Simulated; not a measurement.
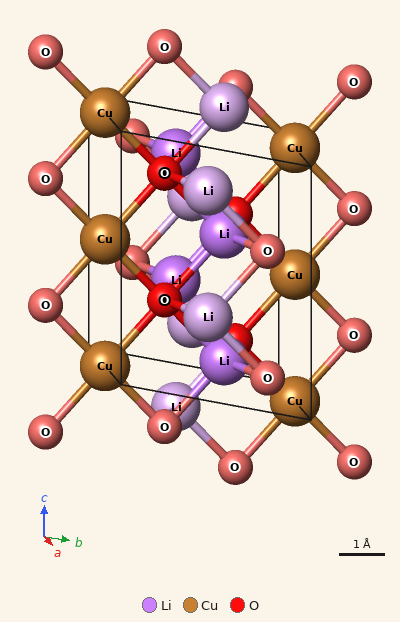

Figure 1. The structure (ball-and-stick view of the reduced cell, seen slightly off an axis; neighbours outside the cell are drawn fainter).

Li₂CuO₂: single-point calculation (part 1 of 2)

System: Li₂CuO₂ (Immm, 10 atoms in the cell).
Method: DFT PBE+U, scalar-relativistic, plane waves, PAW, Ueff = 4 eV on Cu d, spin-polarised.

The structure derives from an entry of the Crystallography Open Database. Figures and captions count atoms from 1; the log counts them from 0 in places.

**Log**
```
Li: projections on atomic orbitals take those of the free atom 1s2 2s1, of charge +0.00 (hamiltonian.pseudopotentials.projection_atoms); the dataset's partial waves leave at most 8.9e-11 of an orbital's norm unspanned inside its sphere
Cu: projections on atomic orbitals take those of the free atom [Ne] 3s2 3p6 3d10 4s1, of charge +0.00 (hamiltonian.pseudopotentials.projection_atoms); the dataset's partial waves leave at most 2.0e-6 of an orbital's norm unspanned inside its sphere
O: projections on atomic orbitals take those of the free atom [He] 2s2 2p4, of charge +0.00 (hamiltonian.pseudopotentials.projection_atoms); the dataset's partial waves leave at most 1.9e-8 of an orbital's norm unspanned inside its sphere
Engine: dft, aarch64-unknown-linux-gnu
Pseudopotentials: kind: paw
Pseudopotential: Li, paw, valence charge 3, recommended cutoff 420 eV (normal), Li.paw
Pseudopotential: Cu, paw, valence charge 19, recommended cutoff 420 eV (normal), Cu.paw
Pseudopotential: O, paw, valence charge 6, recommended cutoff 420 eV (normal), O.paw
Functional definition: PBE
  parameter kappa = 0.804
  parameter beta = 0.06672455060314922
  exchange = pbe_x(kappa = kappa, mu = beta*pi^2/3)
  correlation = pbe_c(beta = beta)
Crystal: 10 atoms, lattice volume = 100.880 Å³
Basis set: ecut = 420 eV, 1991 PW (Γ), exchange–correlation on 72×72×80 points (8 copies of the dense FFT grid, shifted against one another)
Bands: 48, of which v1, the nominal top of the filled ones, is band 37 counted from 1 (36 counted from 0)
Symmetry: 8 space group operations
Space group: Immm (ITA 71), of the structure as read, at distance tolerance 4.7e-5 Å
Magnetic group: BNS 71.533 (UNI 631), of the structure as read, at distance tolerance 4.7e-5 Å
k-points: 17 of 48
Non-local potential: Li, projectors of the file, l = 0: 3, l = 1: 2, l = 2: 1
Non-local potential: Cu, projectors of the file, l = 0: 3, l = 1: 2, l = 2: 3, l = 3: 1
Non-local potential: O, projectors of the file, l = 0: 2, l = 1: 2, l = 2: 1
PAW form: soft (Blöchl's): semilocal exchange-correlation on the pseudo side does not see the compensation charge
PAW one-centre angular grid: Li, 110 points (default); XC on 64 Gauss nodes
PAW one-centre angular grid: Cu, 590 points (default); XC on 64 Gauss nodes
PAW one-centre angular grid: O, 110 points (default); XC on 64 Gauss nodes
Initial density: superposition of atomic densities (chi_scale 0.1, normalization cell, long waves kept (reshape's long-wave potential 0.11 eV rms))
Starting moments: Σ|m| = 2 μB on 2 of 10 sites
Initial wavefunctions: pseudopotential atomic-orbital guess
Functional: x = pbe(κ = 0.804, μ = 0.2195149727645171), c = pbe(β = 0.06672455060314922)
SCF iter   1: F=—  HF=-16341.812723 eV  |F-HF|=—  |Δ(HF+E_count)|=         —  Δρ=9.60e-2 (↑2.55e-2 ↓9.60e-2)  dr2=6.13e0  dr2_m=2.18e0  M=1.238 μB ∫|m|=1.298 μB  β_m=0.30  ethr=3.10e-3  ⟨swp⟩=5.9  Hψ=5809  notcnv=0  defer=10
preconditioner: auto → Kerker (q_TF=auto, 2.591 Å⁻¹)  [metal: Δε(μ)=0.016 eV  Ē_g=13.426 eV  σ=0.050 eV  W_gap=0.17  n_scr=26 (ndim 8)  ℏωp=26.1 eV  f_vac=0.000  D(μ)=6.61/eV (n_scr^D=64)]
spin=Collinear: Kerker preconditioning applied to the charge; magnetization (m = ρ↑ − ρ↓) channel mixes plain (no charge-response kernel on spin).
SCF iter   2: F=—  HF=-16341.052826 eV  |F-HF|=—  |Δ(HF+E_count)|=   7.60e-1  Δρ=3.09e-2 (↑2.53e-2 ↓3.09e-2)  dr2=2.39e0  dr2_m=3.87e-1  M=1.752 μB ∫|m|=1.841 μB  β_m=0.30  ethr=3.10e-3  ⟨swp⟩=2.0  Hψ=3109  notcnv=0  defer=174
preconditioner: auto → Resta (q_TF=auto, 2.591 Å⁻¹)  ε∞=5.0  [insulator: Δε(μ)=0.097 eV  Ē_g=13.019 eV  σ=0.050 eV  W_gap=0.80  n_scr=26 (ndim 8)  ℏωp=26.1 eV  f_vac=0.000  D(μ)=1.19/eV (n_scr^D=4)  ε∞_Penn≈5.0]
spin=Collinear: Resta preconditioning applied to the charge; magnetization (m = ρ↑ − ρ↓) channel mixes plain (no charge-response kernel on spin).
SCF iter   3: F=—  HF=-16341.165585 eV  |F-HF|=—  |Δ(HF+E_count)|=   1.13e-1  Δρ=2.34e-2 (↑1.75e-2 ↓2.34e-2)  dr2=1.48e0  dr2_m=1.83e-1  M=1.911 μB ∫|m|=2.006 μB  β_m=0.30  ethr=3.10e-3  ⟨swp⟩=2.0  Hψ=1937  notcnv=0  defer=181
SCF iter   4: F=—  HF=-16341.293633 eV  |F-HF|=—  |Δ(HF+E_count)|=   1.28e-1  Δρ=1.69e-2 (↑1.16e-2 ↓1.69e-2)  dr2=1.97e-1  dr2_m=1.28e-1  M=1.912 μB ∫|m|=2.025 μB  β_m=0.30  ethr=2.00e-3  ⟨swp⟩=2.7  Hψ=2638  notcnv=0  defer=187
SCF iter   5: F=—  HF=-16341.344210 eV  |F-HF|=—  |Δ(HF+E_count)|=   5.06e-2  Δρ=1.31e-2 (↑1.13e-2 ↓1.31e-2)  dr2=3.31e-1  dr2_m=5.49e-2  M=2.000 μB ∫|m|=2.133 μB  β_m=1.00  ethr=2.66e-4  ⟨swp⟩=2.7  Hψ=2764  notcnv=0  defer=176
SCF iter   6: F=—  HF=-16341.379657 eV  |F-HF|=—  |Δ(HF+E_count)|=   3.54e-2  Δρ=4.11e-3 (↑4.11e-3 ↓1.86e-3)  dr2=2.82e-2  dr2_m=2.36e-3  M=2.000 μB ∫|m|=2.175 μB  β_m=0.30  ethr=2.66e-4  ⟨swp⟩=2.2  Hψ=2420  notcnv=0  defer=184
SCF iter   7: F=—  HF=-16341.421046 eV  |F-HF|=—  |Δ(HF+E_count)|=   4.14e-2  Δρ=2.77e-3 (↑1.03e-3 ↓2.77e-3)  dr2=4.35e-3  dr2_m=2.78e-3  M=2.000 μB ∫|m|=2.177 μB  β_m=0.30  ethr=3.81e-5  ⟨swp⟩=2.1  Hψ=2685  notcnv=0  defer=184
SCF iter   8: F=—  HF=-16341.445690 eV  |F-HF|=—  |Δ(HF+E_count)|=   2.46e-2  Δρ=1.98e-3 (↑1.12e-3 ↓1.98e-3)  dr2=3.75e-3  dr2_m=8.97e-4  M=2.000 μB ∫|m|=2.180 μB  β_m=1.00  ethr=5.88e-6  ⟨swp⟩=2.1  Hψ=2265  notcnv=0  defer=182
SCF iter   9: F=—  HF=-16341.457175 eV  |F-HF|=—  |Δ(HF+E_count)|=   1.15e-2  Δρ=6.12e-4 (↑6.12e-4 ↓4.57e-4)  dr2=1.90e-4  dr2_m=2.05e-4  M=2.000 μB ∫|m|=2.188 μB  β_m=1.00  ethr=5.07e-6  ⟨swp⟩=2.7  Hψ=2575  notcnv=0  defer=182
SCF iter  10: F=—  HF=-16341.464446 eV  |F-HF|=—  |Δ(HF+E_count)|=   7.27e-3  Δρ=1.44e-3 (↑1.77e-4 ↓1.44e-3)  dr2=1.70e-3  dr2_m=4.15e-4  M=2.000 μB ∫|m|=2.190 μB  β_m=1.00  ethr=2.57e-7  ⟨swp⟩=2.1  Hψ=2447  notcnv=0  defer=182
SCF iter  11: F=—  HF=-16341.469055 eV  |F-HF|=—  |Δ(HF+E_count)|=   4.61e-3  Δρ=7.31e-4 (↑3.03e-4 ↓7.31e-4)  dr2=7.59e-4  dr2_m=4.63e-5  M=2.000 μB ∫|m|=2.189 μB  β_m=1.00  ethr=2.57e-7  ⟨swp⟩=2.0  Hψ=2738  notcnv=0  defer=182
SCF iter  12: F=—  HF=-16341.472121 eV  |F-HF|=—  |Δ(HF+E_count)|=   3.07e-3  Δρ=1.09e-3 (↑3.91e-4 ↓1.09e-3)  dr2=1.79e-3  dr2_m=1.12e-4  M=2.000 μB ∫|m|=2.189 μB  β_m=1.00  ethr=2.57e-7  ⟨swp⟩=2.2  Hψ=2180  notcnv=0  defer=182
SCF iter  13: F=—  HF=-16341.473597 eV  |F-HF|=—  |Δ(HF+E_count)|=   1.48e-3  Δρ=1.60e-4 (↑1.60e-4 ↓1.43e-4)  dr2=8.62e-5  dr2_m=1.97e-7  M=2.000 μB ∫|m|=2.188 μB  β_m=0.30  ethr=2.57e-7  ⟨swp⟩=2.0  Hψ=2302  notcnv=0  defer=182
SCF iter  14: F=—  HF=-16341.474656 eV  |F-HF|=—  |Δ(HF+E_count)|=   1.06e-3  Δρ=8.33e-5 (↑8.33e-5 ↓6.79e-5)  dr2=3.46e-6  dr2_m=4.12e-6  M=2.000 μB ∫|m|=2.188 μB  β_m=1.00  ethr=1.16e-7  ⟨swp⟩=2.0  Hψ=2672  notcnv=0  defer=182
SCF iter  15: F=—  HF=-16341.475242 eV  |F-HF|=—  |Δ(HF+E_count)|=   5.86e-4  Δρ=1.23e-4 (↑1.23e-4 ↓6.42e-5)  dr2=3.65e-6  dr2_m=7.71e-6  M=2.000 μB ∫|m|=2.188 μB  β_m=1.00  ethr=4.68e-9  ⟨swp⟩=2.4  Hψ=2746  notcnv=0  defer=182
SCF iter  16: F=—  HF=-16341.475594 eV  |F-HF|=—  |Δ(HF+E_count)|=   3.53e-4  Δρ=1.84e-4 (↑6.68e-5 ↓1.84e-4)  dr2=1.15e-5  dr2_m=1.44e-5  M=2.000 μB ∫|m|=2.188 μB  β_m=1.00  ethr=4.68e-9  ⟨swp⟩=2.0  Hψ=2667  notcnv=0  defer=182
SCF iter  17: F=—  HF=-16341.475817 eV  |F-HF|=—  |Δ(HF+E_count)|=   2.23e-4  Δρ=1.02e-4 (↑3.60e-5 ↓1.02e-4)  dr2=3.92e-6  dr2_m=4.29e-6  M=2.000 μB ∫|m|=2.188 μB  β_m=0.30  ethr=4.68e-9  ⟨swp⟩=2.0  Hψ=2600  notcnv=0  defer=182
Mixer restart at iter 17: flushing history
spin-set hold released at iteration 17 (site moments' squared step at or under half its running peak, from the soft ceiling on): the magnetisation degrees of freedom join the quasi-Newton model from the next iteration; the mixer history was flushed
SCF iter  18: F=—  HF=-16341.475975 eV  |F-HF|=—  |Δ(HF+E_count)|=   1.58e-4  Δρ=2.12e-4 (↑4.26e-5 ↓2.12e-4)  dr2=2.63e-5  dr2_m=1.47e-5  M=2.000 μB ∫|m|=2.188 μB  β_m=0.65  ethr=4.68e-9  ⟨swp⟩=2.0  Hψ=2664  notcnv=0  defer=182
SCF iter  19: F=—  HF=-16341.476207 eV  |F-HF|=—  |Δ(HF+E_count)|=   2.32e-4  Δρ=1.62e-4 (↑1.62e-4 ↓6.44e-5)  dr2=1.52e-5  dr2_m=5.43e-6  M=2.000 μB ∫|m|=2.188 μB  β_m=0.71  ethr=4.68e-9  ⟨swp⟩=3.0  Hψ=3340  notcnv=0  defer=182
SCF iter  20: F=—  HF=-16341.476230 eV  |F-HF|=—  |Δ(HF+E_count)|=   2.31e-5  Δρ=2.67e-4 (↑6.64e-5 ↓2.67e-4)  dr2=8.31e-5  dr2_m=1.03e-5  M=2.000 μB ∫|m|=2.188 μB  β_m=0.64  ethr=4.68e-9  ⟨swp⟩=2.2  Hψ=2776  notcnv=0  defer=182
SCF iter  21: F=—  HF=-16341.476215 eV  |F-HF|=—  |Δ(HF+E_count)|=   1.50e-5  Δρ=9.91e-5 (↑2.28e-5 ↓9.91e-5)  dr2=1.27e-5  dr2_m=1.47e-6  M=2.000 μB ∫|m|=2.188 μB  β_m=0.62  ethr=4.68e-9  ⟨swp⟩=2.0  Hψ=2702  notcnv=0  defer=182
SCF iter  22: F=—  HF=-16341.476213 eV  |F-HF|=—  |Δ(HF+E_count)|=   2.42e-6  Δρ=1.38e-5 (↑4.27e-6 ↓1.38e-5)  dr2=3.25e-7  dr2_m=4.46e-8  M=2.000 μB ∫|m|=2.188 μB  β_m=0.81  ethr=4.68e-9  ⟨swp⟩=2.0  Hψ=2199  notcnv=0  defer=182
iter 23 met the thresholds in force, and the SCF goes on: an eigenvalue changes by 0.12 meV, over its tolerance of 0.06 meV (output.eigenvalues, Limitations)
SCF iter  23: F=-16341.476213 eV  HF=-16341.476213 eV  |F-HF|=4.13e-9  |Δ(HF+E_count)|=   2.32e-8  Δρ=2.78e-6 (↑2.39e-6 ↓2.78e-6)  dr2=2.39e-8  dr2_m=1.55e-9  M=2.000 μB ∫|m|=2.188 μB  β_m=0.90  ethr=1.35e-10  ⟨swp⟩=9.1  Hψ=7484  notcnv=0
iter 24 met the thresholds in force, and the SCF goes on: an eigenvalue changes by 0.07 meV, over its tolerance of 0.06 meV (output.eigenvalues, Limitations)
SCF iter  24: F=-16341.476213 eV  HF=-16341.476213 eV  |F-HF|=1.79e-9  |Δ(HF+E_count)|=   1.00e-9  Δρ=1.56e-6 (↑4.62e-7 ↓1.56e-6)  dr2=4.66e-9  dr2_m=4.64e-10  M=2.000 μB ∫|m|=2.187 μB  β_m=1.00  ethr=3.23e-11  ⟨swp⟩=1.6  Hψ=3789  notcnv=0
Mixer restart at iter 24: flushing history
SCF iter  25: F=-16341.476212 eV  HF=-16341.476213 eV  |F-HF|=3.95e-8  |Δ(HF+E_count)|=   7.61e-9  Δρ=4.66e-6 (↑2.03e-6 ↓4.66e-6)  dr2=3.95e-8  dr2_m=1.89e-9  M=2.000 μB ∫|m|=2.187 μB  ethr=6.30e-12  ⟨swp⟩=1.0  Hψ=4402  notcnv=0
SCF 1 converged in 25 iterations: F = -16341.476212 eV  dr2 = 3.95e-8
  greatest PAW one-centre occupation: 1.000 electrons in one spin orbital (limit 2), on the Cu atom at site 7 (counted from 0), in its partial waves of l = 0
```

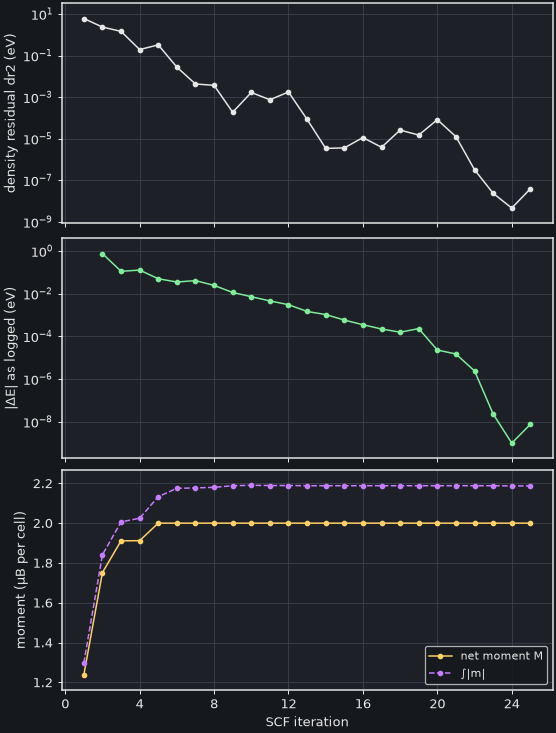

Figure 2. Convergence of the self-consistent field: density residual dr2, size of the energy change and magnetic moment against the SCF iteration. The residual falls unevenly and jumps up by a factor of two or more 6 times on the way down. The net moment goes from 1.2 to 2.0 μB per cell.

```
SCF converged after 25 iterations
an eigenvalue changed by more than its tolerance at an iteration that met the thresholds in force, so the SCF went on 2 times, its first undamped step at iteration 24: the last check found none over its tolerance
Magnetization: 2.0000 μB (38.0000 up, 36.0000 down)
Absolute magnetization: 2.1627 μB (∫|ρ↑−ρ↓|, with the PAW one-centre terms)
Spin contamination: 0.0032 ħ² per cell (⟨S²⟩ above its minimum at these occupations)
Per-site moments (μB) at R_I (Å): [(0.004762867420303204, 0.806934104602601), (0.004762867420303148, 0.806934104602601), (0.5891103993985316, 0.8184558547811505), (0.1871314788467115, 0.806934104602601), (0.18713147884671133, 0.806934104602601), (0.004762867420303207, 0.806934104602601), (0.004762867420303146, 0.806934104602601), (0.589110399398532, 0.8184558547811506), (0.18713147884671144, 0.806934104602601), (0.18713147884671133, 0.806934104602601)]
Free energy (F): -16341.476212 eV
Harris-Foulkes:  -16341.476213 eV  (|F-HF|=3.95e-8)
Internal energy: -16341.476212 eV  (E = F + TS)
E sigma→0 (E₀):  -16341.476212 eV
Fermi energy:    6.734906 eV
```

Timing: the PBE+U single point behind this (10 atoms in its input) needed 4.9 s of wall time on 8 threads of Arm Neoverse V1, with a peak memory of 0.7 GiB. The command was `dft run input.yaml --threads 8 --pin off --max-ram 22528MiB --backend cpu --events-out ev --progress --plain --runs-dir out`. The host was shared with other jobs. The program was a development build.
